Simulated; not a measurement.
Run report: Rh, geometry relaxation (part 1 of 2)

- system: Rh (slab, 4 atoms in the cell)
- method: DFT PBE, scalar-relativistic, plane waves, PAW, PAW set soft_1, no spin polarisation

The structure derives from an entry of the Crystallography Open Database. The input holds or restrains some coordinates. Forces given for the steps count only the free coordinates. Figures and captions count atoms from 1; the log counts them from 0 in places.

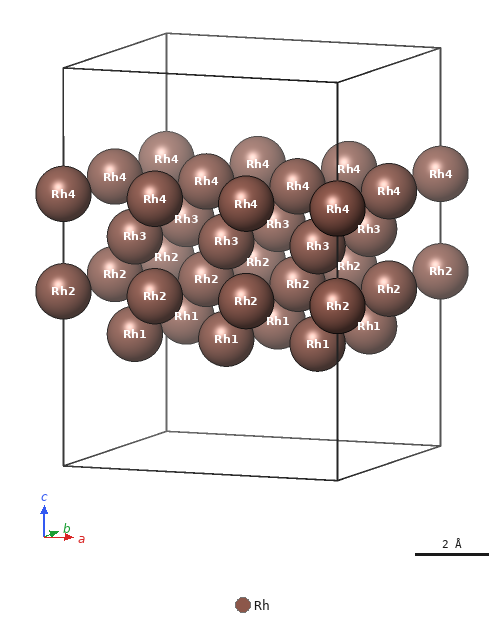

**Figure 1.** The structure as given in the input (spheres-only view of the 3 × 2 repeat of the cell, with the vacuum cut short, seen slightly off an axis; atoms are numbered from 1 in the order of the input). An atom can appear more than once, as a periodic image.

Input
```yaml
crystal:
  lattice:
    - [2.708293163, 0.0, 0.0]
    - [0.0, 3.8301049221, 0.0]
    - [0.0, 0.0, 18.0624397446]
  atoms:
    - { symbol: Rh, position: [0.5, 0.5, 0.3875445454] }
    - { symbol: Rh, position: [0.0, 0.0, 0.4625148485] }
    - { symbol: Rh, position: [0.5, 0.5, 0.5374851515] }
    - { symbol: Rh, position: [0.0, 0.0, 0.6124554546] }
basis:
  ecutwfc: 420
kpoints:
  mp_grid: { grid: [11, 8, 1] }
hamiltonian:
  xc: pbe
  pseudopotentials: { kind: paw, paw: { folder: soft_1 } }
scf:
  occupations: { method: gaussian, width: 0.1 }
output:
  forces: true
  eigenvalues: true
  write_density: true
  write_potential: true
  elf: true
  volumetric_format: npy
relax:
  adjacent_minimum: "off"
  f_tol: 0.03
  max_steps: 50
  constraints: [{ sites: [0, 1] }]
efield:
  axis: 3
  dipole_correction: true
  ramp_width: 0.04
```

Machine: 2 threads of Arm Neoverse N1, 98 GiB of memory available, shared host.

Launch command:
```bash
dft run input.yaml --threads 2 --pin off --max-ram 6144MiB --backend cpu --events-out ev --progress --plain --runs-dir out
```

Output
```
Engine: dft, aarch64-unknown-linux-gnu
Pseudopotentials: kind: paw
Pseudopotential: Rh, paw, valence charge 17, recommended cutoff 420 eV (normal), [file]
Functional definition: PBE
  parameter kappa = 0.804
  parameter beta = 0.06672455060314922
  exchange = pbe_x(kappa = kappa, mu = beta*pi^2/3)
  correlation = pbe_c(beta = beta)
Crystal: 4 atoms, lattice volume = 187.363 Å³
Basis set: ecut = 420 eV, 3677 PW (Γ), exchange–correlation on 40×54×250 points (8 copies of the dense FFT grid, shifted against one another)
Bands: 41, of which v1, the nominal top of the filled ones, is band 34 counted from 1 (33 counted from 0)
Symmetry: 4 space group operations
k-points: 30 of 88
Non-local potential: Rh, projectors of the file, l = 0: 3, l = 1: 2, l = 2: 2, l = 3: 1
PAW form: soft (Blöchl's): semilocal exchange-correlation on the pseudo side does not see the compensation charge
PAW one-centre angular grid: Rh, 590 points (default); XC on 64 Gauss nodes
Initial density: superposition of atomic densities (neutral atoms: chi_scale 0, normalization atom)
Initial wavefunctions: pseudopotential atomic-orbital guess
Functional: x = pbe(κ = 0.804, μ = 0.2195149727645171), c = pbe(β = 0.06672455060314922)
SCF iter   1: F=—  HF=-25610.109998 eV  |F-HF|=—  |Δ(HF+E_count)|=         —  Δρ=5.07e-2  dr2=6.29e0  ethr=3.10e-3  p=-0.000 e·Å  D=-2.42e-14 V/Å  ΔV_dip=0.00 eV  dr2_dipole=2.46e-7  V_vac-E_F(+/−)=5.67/5.67 eV  ⟨swp⟩=8.1  Hψ=5268  notcnv=0
efield: sawtooth ramp at fractional position 0.9800 (placed from the atoms, in the widest stretch of the axis that holds none; the zero of the levels goes with the place), width 0.0400; the density the first Hamiltonian is built on has a dipole p = -0.000 e·Å; the dipole correction subtracts the counter field D = -2.42e-14 V/Å, which shifts the + side's vacuum level by +0.00 eV against the − side's; the planar-averaged density in the ramp window peaks in size at 1.1e-5 e/Å³
preconditioner: auto → LDOS  [metal: Δε(μ)=0.010 eV  Ē_g=4.984 eV  σ=0.100 eV  W_gap=0.06  n_scr=30 (ndim 8)  ℏωp=16.3 eV  f_vac=0.595  D(μ)=10.22/eV (n_scr^D=102)  β→1.0]
SCF iter   2: F=—  HF=-25610.701459 eV  |F-HF|=—  |Δ(HF+E_count)|=   5.91e-1  Δρ=5.99e-2  dr2=8.18e0  ethr=3.10e-3  p=0.000 e·Å  D=2.11e-4 V/Å  ΔV_dip=-0.00 eV  dr2_dipole=3.24e-5  V_vac-E_F(+/−)=4.91/4.91 eV  ⟨swp⟩=3.2  Hψ=3390  notcnv=0  defer=26
SCF iter   3: F=—  HF=-25608.397347 eV  |F-HF|=—  |Δ(HF+E_count)|=    2.30e0  Δρ=8.71e-3  dr2=1.08e-1  ethr=3.10e-3  p=0.000 e·Å  D=4.46e-6 V/Å  ΔV_dip=-0.00 eV  dr2_dipole=1.05e-6  V_vac-E_F(+/−)=5.07/5.07 eV  ⟨swp⟩=2.6  Hψ=2716  notcnv=0  defer=20
SCF iter   4: F=—  HF=-25608.374539 eV  |F-HF|=—  |Δ(HF+E_count)|=   2.28e-2  Δρ=2.40e-3  dr2=1.71e-2  ethr=1.60e-4  p=0.000 e·Å  D=8.86e-5 V/Å  ΔV_dip=-0.00 eV  dr2_dipole=8.12e-7  V_vac-E_F(+/−)=4.88/4.88 eV  ⟨swp⟩=3.0  Hψ=3028  notcnv=0  defer=20
SCF iter   5: F=—  HF=-25608.372940 eV  |F-HF|=—  |Δ(HF+E_count)|=   1.60e-3  Δρ=1.03e-3  dr2=6.35e-3  ethr=2.51e-5  p=0.000 e·Å  D=1.71e-5 V/Å  ΔV_dip=-0.00 eV  dr2_dipole=2.07e-7  V_vac-E_F(+/−)=4.79/4.79 eV  ⟨swp⟩=2.0  Hψ=1805  notcnv=0  defer=20
SCF iter   6: F=—  HF=-25608.372783 eV  |F-HF|=—  |Δ(HF+E_count)|=   1.56e-4  Δρ=4.37e-4  dr2=9.85e-4  ethr=9.33e-6  p=0.000 e·Å  D=1.76e-5 V/Å  ΔV_dip=-0.00 eV  dr2_dipole=1.30e-7  V_vac-E_F(+/−)=4.71/4.72 eV  ⟨swp⟩=2.6  Hψ=1753  notcnv=0  defer=20
SCF iter   7: F=—  HF=-25608.372697 eV  |F-HF|=—  |Δ(HF+E_count)|=   8.65e-5  Δρ=1.63e-4  dr2=6.35e-5  ethr=1.45e-6  p=-0.000 e·Å  D=-1.05e-5 V/Å  ΔV_dip=0.00 eV  dr2_dipole=6.17e-8  V_vac-E_F(+/−)=4.69/4.69 eV  ⟨swp⟩=1.7  Hψ=1431  notcnv=0  defer=20
SCF iter   8: F=-25608.372695 eV  HF=-25608.372699 eV  |F-HF|=4.35e-6  |Δ(HF+E_count)|=   2.55e-6  Δρ=5.14e-5  dr2=7.02e-6  ethr=3.31e-8  p=0.000 e·Å  D=2.35e-6 V/Å  ΔV_dip=-0.00 eV  dr2_dipole=1.17e-8  V_vac-E_F(+/−)=4.69/4.69 eV  ⟨swp⟩=20.1  Hψ=13444  notcnv=0
SCF 1 converged in 8 iterations: F = -25608.372695 eV  dr2 = 7.02e-6
  Residual-converged pass: ⟨swp⟩=1.0  Hψ=1351  notcnv=0  max |occ|·‖R‖ = 7.0e-9 eV (tolerance 1.0e-8 eV)  dr2=7.02e-6  dr2_onsite=3.23e-7  max |Δocc| = 1.9e-11
  greatest PAW one-centre occupation: 1.000 electrons in one spin orbital (limit 2), on the Rh atom at site 1 (counted from 0), in its partial waves of l = 0
relax step   1: F+E_penalty+E_count = -25608.37269479 eV  Δ(F+E_penalty+E_count) = +0.000e0 eV  max|allowed force component| = 8.437e-1 eV/Å  Δτ_max = 0.0000 Å  (8 SCF iters, dr2 threshold 2.25e-5 eV, accepted)
Initial density: handed on by an earlier stage of this run
Initial wavefunctions: those handed on with the density
SCF iter   1: F=—  HF=-25608.508018 eV  |F-HF|=—  |Δ(HF+E_count)|=         —  Δρ=2.45e-2  dr2=4.57e0  ethr=3.10e-3  p=0.000 e·Å  D=6.73e-6 V/Å  ΔV_dip=-0.00 eV  dr2_dipole=1.18e0  V_vac-E_F(+/−)=4.61/4.61 eV  ⟨swp⟩=4.9  Hψ=3330  notcnv=0  defer=5
efield: sawtooth ramp at fractional position 0.9800 (handed on by an earlier solve), width 0.0400; the density the first Hamiltonian is built on has a dipole p = 0.000 e·Å; the dipole correction subtracts the counter field D = 6.73e-6 V/Å, which shifts the + side's vacuum level by -0.00 eV against the − side's; the planar-averaged density in the ramp window peaks in size at 4.8e-5 e/Å³
preconditioner: auto → LDOS  [metal: Δε(μ)=0.008 eV  Ē_g=4.938 eV  σ=0.100 eV  W_gap=0.04  n_scr=30 (ndim 8)  ℏωp=16.3 eV  f_vac=0.613  D(μ)=9.90/eV (n_scr^D=96)  β→1.0]
SCF iter   2: F=—  HF=-25608.426915 eV  |F-HF|=—  |Δ(HF+E_count)|=   8.11e-2  Δρ=7.71e-3  dr2=1.45e-1  ethr=3.10e-3  p=0.004 e·Å  D=3.90e-3 V/Å  ΔV_dip=-0.07 eV  dr2_dipole=1.71e-2  V_vac-E_F(+/−)=4.65/4.72 eV  ⟨swp⟩=2.0  Hψ=1620  notcnv=0  defer=17
SCF iter   3: F=—  HF=-25608.418314 eV  |F-HF|=—  |Δ(HF+E_count)|=   8.60e-3  Δρ=6.09e-3  dr2=6.97e-2  ethr=2.13e-4  p=0.008 e·Å  D=7.43e-3 V/Å  ΔV_dip=-0.13 eV  dr2_dipole=4.22e-5  V_vac-E_F(+/−)=4.59/4.73 eV  ⟨swp⟩=2.9  Hψ=2791  notcnv=0  defer=17
SCF iter   4: F=—  HF=-25608.407094 eV  |F-HF|=—  |Δ(HF+E_count)|=   1.12e-2  Δρ=1.65e-3  dr2=1.09e-2  ethr=1.03e-4  p=0.006 e·Å  D=5.63e-3 V/Å  ΔV_dip=-0.10 eV  dr2_dipole=3.35e-5  V_vac-E_F(+/−)=4.62/4.72 eV  ⟨swp⟩=2.1  Hψ=1832  notcnv=0  defer=17
SCF iter   5: F=—  HF=-25608.406995 eV  |F-HF|=—  |Δ(HF+E_count)|=   9.95e-5  Δρ=7.07e-4  dr2=2.13e-3  ethr=1.60e-5  p=0.005 e·Å  D=5.26e-3 V/Å  ΔV_dip=-0.09 eV  dr2_dipole=9.13e-5  V_vac-E_F(+/−)=4.62/4.72 eV  ⟨swp⟩=1.6  Hψ=1341  notcnv=0  defer=17
SCF iter   6: F=—  HF=-25608.406824 eV  |F-HF|=—  |Δ(HF+E_count)|=   1.71e-4  Δρ=2.14e-4  dr2=1.69e-4  ethr=3.13e-6  p=0.005 e·Å  D=5.28e-3 V/Å  ΔV_dip=-0.10 eV  dr2_dipole=1.09e-5  V_vac-E_F(+/−)=4.62/4.72 eV  ⟨swp⟩=1.9  Hψ=1542  notcnv=0  defer=17
SCF iter   7: F=-25608.406839 eV  HF=-25608.406842 eV  |F-HF|=3.10e-6  |Δ(HF+E_count)|=   1.81e-5  Δρ=5.89e-5  dr2=6.70e-6  ethr=6.54e-8  p=0.005 e·Å  D=5.05e-3 V/Å  ΔV_dip=-0.09 eV  dr2_dipole=1.62e-7  V_vac-E_F(+/−)=4.62/4.72 eV  ⟨swp⟩=17.1  Hψ=12524  notcnv=0
WARN: efield: at this solve's end the planar-averaged density reaches 4.73e-5 e/Å³ inside the ramp window [0.9246, 0.0754] (bound 1e-5 e/Å³), and -4.71e-5 e/Å³ on another of its planes; by the running means of the window's planes the mean density over a ramp is at most 1.04e-5 e/Å³, which is held to the bound (the quickstart, § The vacuum guard, A window that rings); the window's nearer edge stands 5.64 Å from this solve's nearest atom along the axis. Its work functions, free energy, forces, stress, dipole, levels and responses can be off, and this figure does not tell by how much. A short vacuum, a low `basis.ecutwfc` or `basis.ecutrho_ratio` and negative occupations (`scf.occupations.method`) can put density there. See the manual's quickstart, § The vacuum guard
SCF 2 converged in 7 iterations: F = -25608.406839 eV  dr2 = 6.70e-6
  greatest PAW one-centre occupation: 1.000 electrons in one spin orbital (limit 2), on the Rh atom at site 2 (counted from 0), in its partial waves of l = 0
relax step   2: F+E_penalty+E_count = -25608.40683859 eV  Δ(F+E_penalty+E_count) = -3.414e-2 eV  max|allowed force component| = 5.919e-1 eV/Å  Δτ_max = 0.1935 Å  (7 SCF iters, dr2 threshold 4.45e-5 eV, accepted)
iter 1 solved again at ethr=5.75e-4 eV; its pass at ethr=3.10e-3 eV (dr2=3.91e-1 eV) is discarded
SCF iter   1: F=—  HF=-25608.437671 eV  |F-HF|=—  |Δ(HF+E_count)|=         —  Δρ=7.75e-3  dr2=4.13e-1  ethr=5.75e-4  p=0.005 e·Å  D=5.05e-3 V/Å  ΔV_dip=-0.09 eV  dr2_dipole=1.10e-1  V_vac-E_F(+/−)=4.65/4.74 eV  ⟨swp⟩=1.1  Hψ=4146  notcnv=0  defer=19
efield: sawtooth ramp at fractional position 0.9800 (handed on by an earlier solve), width 0.0400; the density the first Hamiltonian is built on has a dipole p = 0.005 e·Å; the dipole correction subtracts the counter field D = 5.05e-3 V/Å, which shifts the + side's vacuum level by -0.09 eV against the − side's; the planar-averaged density in the ramp window peaks in size at 3.2e-5 e/Å³
preconditioner: auto → LDOS  [metal: Δε(μ)=0.009 eV  Ē_g=4.851 eV  σ=0.100 eV  W_gap=0.05  n_scr=30 (ndim 8)  ℏωp=16.3 eV  f_vac=0.609  D(μ)=10.39/eV (n_scr^D=110)  β→1.0]
SCF iter   2: F=—  HF=-25608.431217 eV  |F-HF|=—  |Δ(HF+E_count)|=   6.45e-3  Δρ=3.15e-3  dr2=2.54e-2  ethr=5.75e-4  p=0.004 e·Å  D=4.27e-3 V/Å  ΔV_dip=-0.08 eV  dr2_dipole=4.24e-3  V_vac-E_F(+/−)=4.65/4.73 eV  ⟨swp⟩=1.4  Hψ=1228  notcnv=0  defer=19
SCF iter   3: F=—  HF=-25608.429182 eV  |F-HF|=—  |Δ(HF+E_count)|=   2.04e-3  Δρ=2.42e-3  dr2=9.65e-3  ethr=3.73e-5  p=0.003 e·Å  D=2.99e-3 V/Å  ΔV_dip=-0.05 eV  dr2_dipole=3.41e-4  V_vac-E_F(+/−)=4.66/4.71 eV  ⟨swp⟩=2.5  Hψ=2393  notcnv=0  defer=19
SCF iter   4: F=—  HF=-25608.427598 eV  |F-HF|=—  |Δ(HF+E_count)|=   1.58e-3  Δρ=5.23e-4  dr2=1.01e-3  ethr=1.42e-5  p=0.004 e·Å  D=3.54e-3 V/Å  ΔV_dip=-0.06 eV  dr2_dipole=9.99e-6  V_vac-E_F(+/−)=4.65/4.72 eV  ⟨swp⟩=2.4  Hψ=1942  notcnv=0  defer=19
SCF iter   5: F=—  HF=-25608.427590 eV  |F-HF|=—  |Δ(HF+E_count)|=   8.10e-6  Δρ=1.93e-4  dr2=2.02e-4  ethr=1.48e-6  p=0.004 e·Å  D=3.79e-3 V/Å  ΔV_dip=-0.07 eV  dr2_dipole=4.80e-6  V_vac-E_F(+/−)=4.65/4.72 eV  ⟨swp⟩=1.9  Hψ=1546  notcnv=0  defer=19
SCF iter   6: F=—  HF=-25608.427576 eV  |F-HF|=—  |Δ(HF+E_count)|=   1.41e-5  Δρ=9.14e-5  dr2=2.95e-5  ethr=2.97e-7  p=0.004 e·Å  D=3.84e-3 V/Å  ΔV_dip=-0.07 eV  dr2_dipole=2.13e-7  V_vac-E_F(+/−)=4.65/4.72 eV  ⟨swp⟩=2.0  Hψ=1621  notcnv=0  defer=19
SCF iter   7: F=-25608.427575 eV  HF=-25608.427577 eV  |F-HF|=2.13e-6  |Δ(HF+E_count)|=   9.59e-7  Δρ=2.52e-5  dr2=2.89e-6  ethr=3.22e-8  p=0.004 e·Å  D=3.91e-3 V/Å  ΔV_dip=-0.07 eV  dr2_dipole=1.97e-7  V_vac-E_F(+/−)=4.65/4.72 eV  ⟨swp⟩=17.7  Hψ=11440  notcnv=0
SCF 3 converged in 7 iterations: F = -25608.427575 eV  dr2 = 2.89e-6
relax step   3: F+E_penalty+E_count = -25608.42757512 eV  Δ(F+E_penalty+E_count) = -2.074e-2 eV  max|allowed force component| = 4.228e-2 eV/Å  Δτ_max = 0.0646 Å  (7 SCF iters, dr2 threshold 2.19e-5 eV, accepted)
SCF iter   1: F=—  HF=-25608.427937 eV  |F-HF|=—  |Δ(HF+E_count)|=         —  Δρ=9.58e-4  dr2=3.34e-3  ethr=2.56e-4  p=0.004 e·Å  D=3.91e-3 V/Å  ΔV_dip=-0.07 eV  dr2_dipole=7.43e-4  V_vac-E_F(+/−)=4.65/4.72 eV  ⟨swp⟩=2.0  Hψ=2018  notcnv=0  defer=21
efield: sawtooth ramp at fractional position 0.9800 (handed on by an earlier solve), width 0.0400; the density the first Hamiltonian is built on has a dipole p = 0.004 e·Å; the dipole correction subtracts the counter field D = 3.91e-3 V/Å, which shifts the + side's vacuum level by -0.07 eV against the − side's; the planar-averaged density in the ramp window peaks in size at 3.4e-5 e/Å³
preconditioner: auto → LDOS  [metal: Δε(μ)=0.013 eV  Ē_g=4.848 eV  σ=0.100 eV  W_gap=0.07  n_scr=30 (ndim 8)  ℏωp=16.3 eV  f_vac=0.609  D(μ)=10.28/eV (n_scr^D=102)  β→1.0]
SCF iter   2: F=—  HF=-25608.427933 eV  |F-HF|=—  |Δ(HF+E_count)|=   4.91e-6  Δρ=5.93e-4  dr2=6.89e-4  ethr=4.91e-6  p=0.004 e·Å  D=4.20e-3 V/Å  ΔV_dip=-0.08 eV  dr2_dipole=1.26e-4  V_vac-E_F(+/−)=4.65/4.73 eV  ⟨swp⟩=2.1  Hψ=2004  notcnv=0  defer=21
SCF iter   3: F=—  HF=-25608.427875 eV  |F-HF|=—  |Δ(HF+E_count)|=   5.76e-5  Δρ=3.99e-4  dr2=2.02e-4  ethr=1.01e-6  p=0.004 e·Å  D=3.97e-3 V/Å  ΔV_dip=-0.07 eV  dr2_dipole=1.13e-6  V_vac-E_F(+/−)=4.65/4.72 eV  ⟨swp⟩=2.6  Hψ=2375  notcnv=0  defer=21
SCF iter   4: F=—  HF=-25608.427823 eV  |F-HF|=—  |Δ(HF+E_count)|=   5.23e-5  Δρ=5.63e-5  dr2=7.80e-6  ethr=2.97e-7  p=0.004 e·Å  D=4.09e-3 V/Å  ΔV_dip=-0.07 eV  dr2_dipole=1.48e-7  V_vac-E_F(+/−)=4.65/4.73 eV  ⟨swp⟩=2.2  Hψ=1952  notcnv=0  defer=21
SCF iter   5: F=—  HF=-25608.427813 eV  |F-HF|=—  |Δ(HF+E_count)|=   9.57e-6  Δρ=2.34e-5  dr2=2.25e-6  ethr=1.15e-8  p=0.004 e·Å  D=4.11e-3 V/Å  ΔV_dip=-0.07 eV  dr2_dipole=2.77e-9  V_vac-E_F(+/−)=4.65/4.73 eV  ⟨swp⟩=2.3  Hψ=1823  notcnv=0  defer=21
SCF iter   6: F=—  HF=-25608.427813 eV  |F-HF|=—  |Δ(HF+E_count)|=   2.14e-7  Δρ=1.11e-5  dr2=5.34e-7  ethr=3.31e-9  p=0.004 e·Å  D=4.11e-3 V/Å  ΔV_dip=-0.07 eV  dr2_dipole=7.68e-9  V_vac-E_F(+/−)=4.65/4.73 eV  ⟨swp⟩=1.5  Hψ=1389  notcnv=0  defer=21
SCF iter   7: F=-25608.427813 eV  HF=-25608.427813 eV  |F-HF|=5.25e-8  |Δ(HF+E_count)|=   3.26e-8  Δρ=4.48e-6  dr2=8.76e-8  ethr=1.47e-10  p=0.004 e·Å  D=4.12e-3 V/Å  ΔV_dip=-0.07 eV  dr2_dipole=5.58e-9  V_vac-E_F(+/−)=4.65/4.73 eV  ⟨swp⟩=13.3  Hψ=9897  notcnv=0
SCF 4 converged in 7 iterations: F = -25608.427813 eV  dr2 = 8.76e-8
relax step   4: F+E_penalty+E_count = -25608.42781317 eV  Δ(F+E_penalty+E_count) = -2.380e-4 eV  max|allowed force component| = 1.685e-2 eV/Å  Δτ_max = 0.0127 Å  (7 SCF iters, accepted)
```

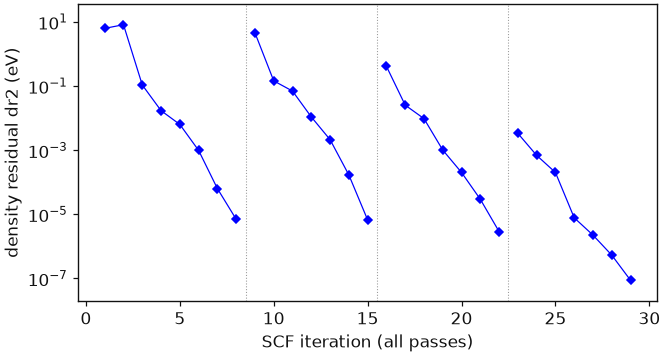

**Figure 2.** Convergence of the self-consistent field: density residual dr2 against the SCF iteration. The dotted lines part the SCF passes of the relaxation: geometry steps, rejected trials and re-solves on a re-selected basis. The passes take 8, 7, 7 and 7 iterations.

The PBE relaxation behind this (4 atoms in its input) took 1.7 min (wall time) on 2 threads of Arm Neoverse N1. The machine was shared, so the time is rough. The program was a development build.
